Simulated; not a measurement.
# Relaxation around Ba on the Ca site in CaF₂

Ba on the Ca site in CaF₂, a crystal with space group Fm3̄m: charge state +1, in a supercell of 81 atoms whose total spin moment was set to 1 μB. The atoms were relaxed with PBEsol.

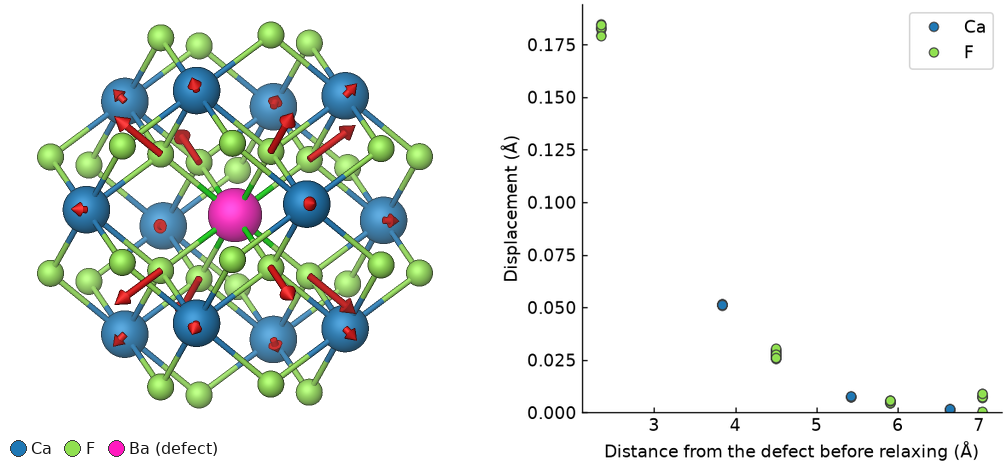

Left: the surroundings of the defect before relaxing, with arrows 8 times as long as the displacements. Right: how far each other atom moves.

The nearest neighbours of the Ba atom are eight F. Their distance from it grows from 2.35 to 2.53 Å on average. The largest displacement of another atom is 0.18 Å; beyond 5.7 Å, half the shortest distance between a defect and its periodic image, no atom moves by more than 0.01 Å.

The run (relaxation of atoms, PBEsol, spin-polarised, BaCa26F54, 81 atoms, charge +1, k-mesh 1×1×1, cutoff 420 eV) took 5.7 min on 4 threads of Arm Neoverse V1, shared host.
